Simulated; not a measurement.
# AlGa3N4: other elements on the same sites, part 3 of 3

What happens to the structure of AlGa3N4 under Ga → Sb? Each swap replaces an element on all its sites; cell and atoms are relaxed again.

DFT r2SCAN, scalar-relativistic, plane waves, PAW.

### Step 5. Relaxing cell and atoms (AlSb3N4)

Contents of input.yaml:

```yaml
crystal:
  lattice:
    - [5.0644132275, 0.0, 0.0]
    - [0.0, 5.0644132275, 0.0]
    - [0.0, 0.0, 5.0644132275]
  atoms:
    - { symbol: Al, position: [0.0, 0.0, 0.0] }
    - { symbol: Sb, position: [0.5, 0.5, 0.0] }
    - { symbol: Sb, position: [0.5, 0.0, 0.5] }
    - { symbol: Sb, position: [0.0, 0.5, 0.5] }
    - { symbol: "N", position: [0.7797743017, 0.7797743017, 0.2202256983] }
    - { symbol: "N", position: [0.7797743017, 0.2202256983, 0.7797743017] }
    - { symbol: "N", position: [0.2202256983, 0.7797743017, 0.7797743017] }
    - { symbol: "N", position: [0.2202256983, 0.2202256983, 0.2202256983] }
basis:
  ecutwfc: 500
kpoints:
  mp_grid: { grid: [8, 8, 8] }
hamiltonian:
  xc: r2scan
scf:
  occupations: { method: gaussian, width: 0.1 }
output:
  forces: true
  stress: true
  eigenvalues: true
relax:
  adjacent_minimum: "off"
  f_tol: 0.01
  max_steps: 60
  cell: { stress_tol: 0.1 }
```

Run with:

```console
$ dft run input.yaml --threads 2 --pin off --max-ram 5120MiB --backend cpu --events-out ev --progress --plain --runs-dir out
```

What it wrote:

```text
Warning: RAYON_NUM_THREADS=2 ignored (pool sized by the plan → 2); use --threads N
Engine: dft, x86_64-unknown-linux-gnu
Pseudopotentials: kind: paw
Pseudopotential: Al, paw, valence charge 3, recommended cutoff 500 eV (meta_gga), Al.paw
Pseudopotential: Sb, paw, valence charge 15, recommended cutoff 500 eV (meta_gga), Sb.paw
Pseudopotential: N, paw, valence charge 5, recommended cutoff 500 eV (meta_gga), N.paw
Functional definition: r2SCAN
  parameter k0 = 0.174
  parameter k1 = 0.065
  parameter a1 = 4.9479
  exchange = r2scan_x(k0 = k0, k1 = k1, a1 = a1)
  correlation = r2scan_c
Crystal: 8 atoms, lattice volume = 129.893 Å³
Basis set: ecut = 500 eV, 3287 PW (Γ), exchange–correlation on 160×160×160 points (64 copies of the dense FFT grid, shifted against one another)
Bands: 42, of which v1, the nominal top of the filled ones, is band 34 counted from 1 (33 counted from 0)
Symmetry: 24 space group operations
Space group: P-43m (ITA 215), of the structure as read, at distance tolerance 5.1e-5 Å
k-points: 35 of 512 (time reversal used)
Non-local potential: Al, projectors of the file, l = 0: 2, l = 1: 2, l = 2: 1
Non-local potential: Sb, projectors of the file, l = 0: 2, l = 1: 2, l = 2: 2, l = 3: 2
Non-local potential: N, projectors of the file, l = 0: 2, l = 1: 2, l = 2: 1
PAW form: soft (Blöchl's): semilocal exchange-correlation on the pseudo side does not see the compensation charge
PAW frozen core: Al, regenerated for the run's functional (the file was generated under x = pbe(κ = 0.804, μ = 0.2195149727645171), c = pbe(β = 0.06672455060314922))
PAW frozen core: Sb, regenerated for the run's functional (the file was generated under x = pbe(κ = 0.804, μ = 0.2195149727645171), c = pbe(β = 0.06672455060314922))
PAW frozen core: N, regenerated for the run's functional (the file was generated under x = pbe(κ = 0.804, μ = 0.2195149727645171), c = pbe(β = 0.06672455060314922))
PAW one-centre angular grid: Al, 302 points (default); XC on 160 Gauss nodes
PAW one-centre angular grid: Sb, 590 points (default); XC on 160 Gauss nodes
PAW one-centre angular grid: N, 302 points (default); XC on 160 Gauss nodes
Initial density: superposition of atomic densities (neutral atoms: chi_scale 0, normalization atom), corrected by the library's trained network
Initial wavefunctions: pseudopotential atomic-orbital guess
Functional: x = r2scan, c = r2scan; τ floored in thin density (d = 2e-4 eV/Å³)
SCF iter   1: F=—  HF=-21572.362395 eV  |F-HF|=—  |Δ(HF+E_count)|=         —  Δρ=7.40e-3  dr2=3.71e-2  dr2_τ=1.85e-1  ethr=1.77e-3  ⟨swp⟩=6.9  Hψ=6250  notcnv=0
preconditioner: auto → Kerker (q_TF=auto, 2.449 Å⁻¹)  [metal: Δε(μ)=0.072 eV  Ē_g=10.020 eV  σ=0.100 eV  W_gap=0.37  n_scr=26 (ndim 8)  ℏωp=20.1 eV  f_vac=0.005  D(μ)=3.15/eV (n_scr^D=18)]
SCF iter   2: F=—  HF=-21572.496399 eV  |F-HF|=—  |Δ(HF+E_count)|=   1.34e-1  Δρ=4.34e-3  dr2=1.91e-2  dr2_τ=9.78e-4  ethr=5.45e-5  ⟨swp⟩=2.0  Hψ=2609  notcnv=0  defer=87
SCF iter   3: F=—  HF=-21572.493120 eV  |F-HF|=—  |Δ(HF+E_count)|=   3.28e-3  Δρ=1.98e-3  dr2=4.28e-3  dr2_τ=2.92e-4  ethr=2.81e-5  ⟨swp⟩=2.0  Hψ=1761  notcnv=0  defer=87
SCF iter   4: F=—  HF=-21572.492162 eV  |F-HF|=—  |Δ(HF+E_count)|=   9.58e-4  Δρ=4.50e-4  dr2=4.25e-4  dr2_τ=9.09e-6  ethr=6.30e-6  ⟨swp⟩=2.0  Hψ=1835  notcnv=0  defer=87
SCF iter   5: F=—  HF=-21572.492101 eV  |F-HF|=—  |Δ(HF+E_count)|=   6.11e-5  Δρ=1.36e-4  dr2=4.13e-5  dr2_τ=1.12e-6  ethr=6.25e-7  ⟨swp⟩=2.2  Hψ=1862  notcnv=0  defer=87
SCF iter   6: F=—  HF=-21572.492096 eV  |F-HF|=—  |Δ(HF+E_count)|=   4.59e-6  Δρ=3.88e-5  dr2=2.11e-6  dr2_τ=1.23e-7  ethr=6.07e-8  ⟨swp⟩=2.1  Hψ=2121  notcnv=0  defer=87
SCF iter   7: F=—  HF=-21572.492096 eV  |F-HF|=—  |Δ(HF+E_count)|=   2.37e-7  Δρ=1.10e-5  dr2=2.44e-7  dr2_τ=4.30e-9  ethr=3.10e-9  ⟨swp⟩=2.0  Hψ=1919  notcnv=0  defer=87
SCF iter   8: F=-21572.492096 eV  HF=-21572.492096 eV  |F-HF|=4.70e-9  |Δ(HF+E_count)|=   5.21e-8  Δρ=2.51e-6  dr2=1.73e-8  dr2_τ=4.20e-10  ethr=1.47e-10  ⟨swp⟩=9.1  Hψ=5743  notcnv=0
SCF 1 converged in 8 iterations: F = -21572.492096 eV  dr2 = 1.73e-8
relax step   1: F+E_penalty+E_count = -21572.49209626 eV  Δ(F+E_penalty+E_count) = +0.000e0 eV  max|allowed force component| = 4.627e-3 eV/Å  Δτ_max = 0.0000 Å  P = +0.246 GPa  Ω = 129.893 Å³  (8 SCF iters, dr2 threshold 1.00e-7 eV, accepted)
Crystal: 8 atoms, lattice volume = 130.212 Å³
Initial density: handed on by an earlier stage of this run
Initial wavefunctions: those handed on with the density
iter 1 solved again at ethr=1.46e-7 eV; its pass at ethr=3.10e-3 eV (dr2=9.96e-5 eV) is discarded
SCF iter   1: F=—  HF=-21572.491937 eV  |F-HF|=—  |Δ(HF+E_count)|=         —  Δρ=2.73e-4  dr2=1.01e-4  dr2_τ=1.78e-4  ethr=1.46e-7  ⟨swp⟩=2.0  Hψ=6523  notcnv=0
preconditioner: auto → Kerker (q_TF=auto, 2.448 Å⁻¹)  [metal: Δε(μ)=0.063 eV  Ē_g=9.967 eV  σ=0.100 eV  W_gap=0.33  n_scr=26 (ndim 8)  ℏωp=20.1 eV  f_vac=0.000  D(μ)=3.26/eV (n_scr^D=18)]
SCF iter   2: F=—  HF=-21572.492241 eV  |F-HF|=—  |Δ(HF+E_count)|=   3.05e-4  Δρ=1.34e-4  dr2=2.85e-5  dr2_τ=6.92e-7  ethr=1.46e-7  ⟨swp⟩=2.0  Hψ=2150  notcnv=0
SCF iter   3: F=—  HF=-21572.492241 eV  |F-HF|=—  |Δ(HF+E_count)|=   7.54e-7  Δρ=8.21e-5  dr2=9.90e-6  dr2_τ=6.98e-7  ethr=4.20e-8  ⟨swp⟩=2.0  Hψ=2051  notcnv=0
SCF iter   4: F=—  HF=-21572.492239 eV  |F-HF|=—  |Δ(HF+E_count)|=   1.47e-6  Δρ=2.51e-5  dr2=1.23e-6  dr2_τ=1.86e-7  ethr=1.46e-8  ⟨swp⟩=2.0  Hψ=1985  notcnv=0
SCF iter   5: F=—  HF=-21572.492239 eV  |F-HF|=—  |Δ(HF+E_count)|=   4.11e-8  Δρ=1.08e-5  dr2=2.36e-7  dr2_τ=2.02e-9  ethr=1.80e-9  ⟨swp⟩=2.2  Hψ=1915  notcnv=0
SCF iter   6: F=-21572.492239 eV  HF=-21572.492239 eV  |F-HF|=2.84e-10  |Δ(HF+E_count)|=   2.21e-8  Δρ=2.71e-6  dr2=1.56e-8  dr2_τ=3.13e-10  ethr=2.23e-10  ⟨swp⟩=4.1  Hψ=4555  notcnv=0
SCF 2 converged in 6 iterations: F = -21572.492239 eV  dr2 = 1.56e-8
relax step   2: F+E_penalty+E_count = -21572.49223931 eV  Δ(F+E_penalty+E_count) = -1.430e-4 eV  max|allowed force component| = 9.008e-3 eV/Å  Δτ_max = 0.0006 Å  P = -0.006 GPa  Ω = 130.212 Å³  energy of the carried Pulay correction = -6.553e-5 eV  (6 SCF iters, dr2 threshold 1.52e-7 eV, accepted)
Initial wavefunctions: pseudopotential atomic-orbital guess (no wavefunctions were taken with the density)
iter 1 solved again at ethr=2.09e-7 eV; its pass at ethr=3.10e-3 eV (dr2=1.42e-4 eV) is discarded
SCF iter   1: F=—  HF=-21572.492310 eV  |F-HF|=—  |Δ(HF+E_count)|=         —  Δρ=4.95e-6  dr2=1.87e-8  dr2_τ=4.91e-9  ethr=2.09e-7  ⟨swp⟩=3.1  Hψ=9639  notcnv=0
eigensolver tolerance schedule: the retry pair's looser diagonalisation over-reported the residual by 7601.38 of it (diagonalisation noise at 1.05 of the residual, at the tolerance the schedule requests for it); recorded, not acted on — ethr = c·dr2/N_el stays at c = 1.0e-1
preconditioner: auto → Kerker (q_TF=auto, 2.448 Å⁻¹)  [metal: Δε(μ)=0.065 eV  Ē_g=9.970 eV  σ=0.100 eV  W_gap=0.34  n_scr=26 (ndim 8)  ℏωp=20.1 eV  f_vac=0.000  D(μ)=3.25/eV (n_scr^D=18)]
SCF iter   2: F=—  HF=-21572.492306 eV  |F-HF|=—  |Δ(HF+E_count)|=   3.83e-6  Δρ=2.99e-6  dr2=1.11e-8  dr2_τ=1.19e-9  ethr=2.75e-11  ⟨swp⟩=3.1  Hψ=3360  notcnv=0
SCF iter   3: F=—  HF=-21572.492306 eV  |F-HF|=—  |Δ(HF+E_count)|=   2.30e-9  Δρ=1.38e-6  dr2=4.01e-9  dr2_τ=9.64e-11  ethr=1.64e-11  ⟨swp⟩=1.3  Hψ=1589  notcnv=0
SCF iter   4: F=—  HF=-21572.492306 eV  |F-HF|=—  |Δ(HF+E_count)|=  9.35e-10  Δρ=5.74e-7  dr2=3.21e-10  dr2_τ=2.51e-11  ethr=5.89e-12  ⟨swp⟩=2.0  Hψ=1941  notcnv=0
SCF iter   5: F=-21572.492306 eV  HF=-21572.492306 eV  |F-HF|=2.18e-11  |Δ(HF+E_count)|=  4.37e-11  Δρ=2.72e-7  dr2=6.78e-11  dr2_τ=8.50e-12  ethr=1.00e-12  ⟨swp⟩=5.4  Hψ=5366  notcnv=0
SCF 3 converged in 5 iterations: F = -21572.492306 eV  dr2 = 6.78e-11
relax step   3: F+E_penalty+E_count = -21572.49230603 eV  Δ(F+E_penalty+E_count) = -6.672e-5 eV  max|allowed force component| = 9.004e-3 eV/Å  Δτ_max = 0.0000 Å  P = -0.006 GPa  Ω = 130.212 Å³  stress off target by 6.16e-3 GPa  SCF on the basis re-selected at this cell (its energy is not comparable with the rows above)  (5 SCF iters)
basis re-selected at this cell: Δ(F+E_penalty+E_count) = -6.672e-5 eV, ΔP = +0.000 GPa vs the last step (what re-selecting the basis moved, of the pressure what is left beyond the Pulay correction that the steps carried, after the strain that the cell walked since its last selection, with what the two solves' SCF thresholds leave and, on support functions, any second-order correction that the steps lacked; it is no measure of the basis error at this ecutwfc). This SCF's stress stands 6.16e-3 GPa from its target on what of the cell is left free (relax.cell.stress_tol is 1.00e-1 GPa) and its largest allowed force component is 9.00e-3 eV/Å (relax.f_tol is 1.00e-2 eV/Å): within both
SCF converged after 5 iterations
Free energy (F): -21572.492306 eV
Harris-Foulkes:  -21572.492306 eV  (|F-HF|=2.18e-11)
Internal energy: -21572.476074 eV  (E = F + TS)
E sigma→0 (E₀):  -21572.484190 eV
Entropy (-TS):   -0.016232 eV (-2.029 meV/atom)
Fermi energy:    10.329873 eV
--- Per-component energies (eV) ---
  E_band       = -505.122577
  E_kinetic    = 1157.056049
  E_local      = -5566.466928  (includes V_loc(G=0)·N_el)
  E_nonlocal   = 1279.977824
  E_hartree    = 2425.062298
  E_xc         = -655.310971
  E_vxc        = -676.336056  (∫ρ·V_xc dr)
  E_paw        = -14788.189389  (= ΣΔE_a)
  E_vpaw       = -1591.985184  (= ΣTr[D̂ρ^β])
  E_aug_tail   = 0.000060  (compensation charges beyond the density's cutoff)
  E_vtau       = 42.506994  (kinetic-family band-sum trace: ∫τ·v_τ [+ j·A + Jᵃ·Aᵃ] dr)
  E_ewald      = -5425.944763
  E_core_change = 1.339745  (= ΣΔE_core)
  E_smearing   = -0.016232  (= −TS)
  E_closure    = -0.000000  (closes the sum)
  Σ components = -21572.492306   (vs F -21572.492306, Δ=0.00e0)
--- Forces (eV/Å), atoms counted from 1 ---
  atom   1  Al    -0.00000000    -0.00000000    -0.00000000
  atom   2  Sb     0.00000000    -0.00000000    -0.00000000
  atom   3  Sb     0.00000000    -0.00000000    -0.00000000
  atom   4  Sb     0.00000000    -0.00000000    -0.00000000
  atom   5  N     -0.00900436    -0.00900436     0.00900436
  atom   6  N     -0.00900436     0.00900436    -0.00900436
  atom   7  N      0.00900436    -0.00900436    -0.00900436
  atom   8  N      0.00900436     0.00900436     0.00900436
  max |Σ_I F_I| component: 1.72e-16 eV/Å
--- Stress (GPa, compression-positive) ---
       -0.006157       0.000000       0.000000
        0.000000      -0.006157      -0.000000
        0.000000      -0.000000      -0.006157
  P = ⅓ Tr σ = -0.0062 GPa (-0.062 kbar)
--- Band table (eV; the first three rows and the last of 35) ---
  k-point 0: bands = ["-20.5750", "-20.5750", "-20.5750", "-20.5600", "-20.5272", "-20.5272", "-20.5028", "-20.5028", "-20.5022", "-20.5022", "-20.5022", "-20.4987", "-20.4987", "-20.4987", "-20.4704", "-7.3950", "-5.2409", "-5.2409", "-5.2409", "0.1179", "0.1179", "0.8653", "5.1474", "5.1474", "5.1474", "5.1657", "5.1657", "5.1657", "6.6356", "6.9904", "6.9904", "6.9904", "9.5236", "9.5236", "9.5236", "9.6898", "9.6898", "13.5586", "13.5586", "13.5586", "14.1289", "16.5049"]
  k-point 1: bands = ["-20.5746", "-20.5723", "-20.5723", "-20.5588", "-20.5282", "-20.5272", "-20.5037", "-20.5035", "-20.5035", "-20.5018", "-20.5017", "-20.5003", "-20.5003", "-20.4986", "-20.4714", "-7.3347", "-5.3609", "-5.2351", "-5.2351", "0.1493", "0.2072", "0.9127", "4.9953", "4.9992", "4.9992", "5.0623", "5.2187", "5.2187", "6.0637", "6.9830", "6.9830", "7.5888", "9.6196", "9.7238", "9.7238", "9.7703", "9.9232", "13.1836", "13.6512", "13.6512", "14.4478", "16.2838"]
  k-point 2: bands = ["-20.5736", "-20.5648", "-20.5648", "-20.5557", "-20.5312", "-20.5271", "-20.5105", "-20.5105", "-20.5052", "-20.5012", "-20.5012", "-20.5011", "-20.4998", "-20.4976", "-20.4744", "-7.1572", "-5.6736", "-5.2210", "-5.2210", "0.2296", "0.4003", "1.0555", "4.6239", "4.6874", "4.6874", "4.8657", "5.3989", "5.3989", "5.4241", "6.8408", "6.8408", "8.3236", "9.8181", "10.0110", "10.3095", "10.3095", "10.4535", "12.4916", "13.8610", "13.8610", "15.0135", "15.6723"]
  k-point 34: bands = ["-20.5545", "-20.5545", "-20.5545", "-20.5359", "-20.5359", "-20.5359", "-20.5313", "-20.5299", "-20.5299", "-20.5299", "-20.4930", "-20.4930", "-20.4802", "-20.4802", "-20.4802", "-5.8384", "-5.8384", "-5.8384", "-5.6595", "-0.0299", "-0.0299", "-0.0299", "2.0903", "5.9287", "5.9287", "5.9287", "6.5791", "6.5791", "6.5791", "6.7741", "6.7741", "8.3970", "8.3970", "8.3970", "9.7810", "13.1012", "13.1012", "13.2743", "13.2743", "13.2743", "14.6410", "14.6410"]
--- Relaxed structure (2 steps of the walk, 2 accepted, 1 SCFs on fresh bases) ---
  F+E_penalty+E_count = -21572.49230603 eV   max|allowed force component| = 9.004e-3 eV/Å   (the final SCF, on the basis selected at the relaxed cell)
  cell:  # Å, volume = 130.2123 Å³
    - [5.068553278703755, 0.0, 2.5679065925163143e-34]
    - [0.0, 5.068553278703755, -1.6049416203226964e-34]
    - [2.5679065925163143e-34, -1.6049416203226964e-34, 5.068553278703755]
  atoms:
    - { symbol: Al, position: [-8.239549233818937e-35, -2.676031071571768e-21, -1.8111358157653425e-71] }
    - { symbol: Sb, position: [0.5, 0.5, -1.3363823550460978e-51] }
    - { symbol: Sb, position: [0.5, -2.6760310715717176e-21, 0.5] }
    - { symbol: Sb, position: [5.197254132101175e-34, 0.5, 0.5] }
    - { symbol: N, position: [0.7798468695490783, 0.7798468695490783, 0.22015313045092172] }
    - { symbol: N, position: [0.7798468695490783, 0.22015313045092172, 0.7798468695490783] }
    - { symbol: N, position: [0.22015313045092172, 0.7798468695490783, 0.7798468695490783] }
    - { symbol: N, position: [0.22015313045092172, 0.22015313045092172, 0.22015313045092172] }
```

Wall time 1.9 min (2 threads of Intel Xeon at 2.50GHz (Skylake/Cascade Lake), shared host); peak memory 0.73 GiB.

The steps of the relaxation:

| step | energy from step 1 (eV/cell) | largest force component (eV/Å) | pressure (GPa) | volume (Å³) |
| --- | --- | --- | --- | --- |
| 1 | 0.0000 | 0.0046 | 0.25 | 129.89 |
| 2 | -0.0001 | 0.0090 | -0.01 | 130.21 |
| 3 | -0.0002 | 0.0090 | -0.01 | 130.21 |

Step 1 is the start. Step 3 repeats the geometry before it on a plane-wave basis chosen anew for that cell, so its energy need not be comparable with the rows above.

|  | before | after | change |
| --- | --- | --- | --- |
| a (Å) | 5.064 | 5.069 | +0.1 % |
| b (Å) | 5.064 | 5.069 | +0.1 % |
| c (Å) | 5.064 | 5.069 | +0.1 % |
| volume (Å³/atom) | 16.24 | 16.28 | +0.2 % |
| shortest distance (Å) | 1.932 | 1.933 | 0.0 % |
| space group (0.01 Å) | P-43m | P-43m | same |

The run keeps the 24 symmetry operations of the start, so it could not have lowered the symmetry.

### Step 6. Comparison

Lengths are those of the vectors of the cell that was run:

```tsv
swap	formula	volume (Å³/atom)	a (Å)	b (Å)	c (Å)	gap (eV)	space group	ΔH_f (eV/atom)
none	AlGa3N4	11.13	4.465	4.465	4.465	2.82 d	P-43m (215)	-0.886
Ga → Tl, N → P	AlTl3P4	25.56	5.891	5.891	5.891	0.29 d	P-43m (215)	-0.059
Ga → Sb	AlSb3N4	16.28	5.069	5.069	5.069	metal	P-43m (215)	0.569
```

Lengths are those of the computed cell. Gaps are Kohn-Sham gaps over the whole zone (d direct, i indirect). Formation energies count from the elements' standard states in the same functional (gases as molecules), at zero temperature and without zero-point motion. Rows of earlier swaps come from the sessions before.

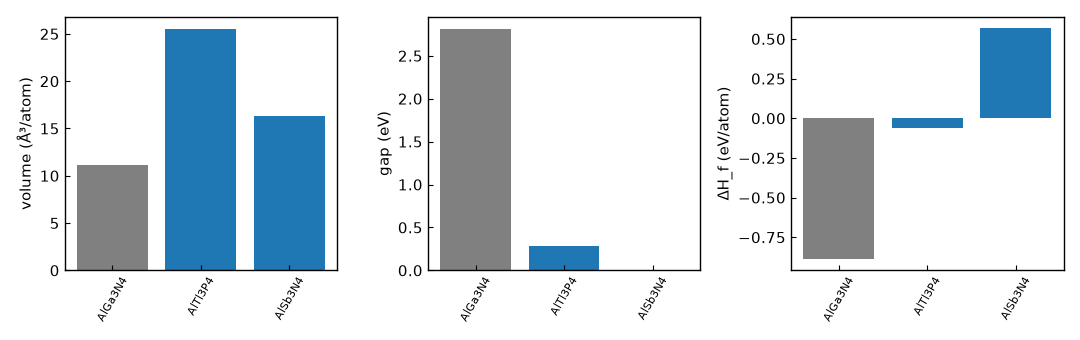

Volume, gap and formation energy of each crystal; the start is grey.

### Step 7. Results

What follows sums up all 3 parts.

```
         quantity                                                value
Ga → Sb (AlSb3N4)  16.28 Å³/atom, gap none (metal), ΔH_f +0.57 eV/atom
```

The volume per atom runs from +46.2 % (AlSb3N4) to +129.6 % (AlTl3P4) against the relaxed parent. The start has a gap, but AlSb3N4 comes out metallic at this semilocal level, which can close small gaps. AlGa3N4 has the lowest formation energy in this structure (-0.89 eV/atom). AlSb3N4 lies above the elements, so it would not form from them in this structure. A negative value alone does not show stability: other structures and competing compounds were not computed. These runs have no spin-orbit coupling; with Sb it would split and shift bands.
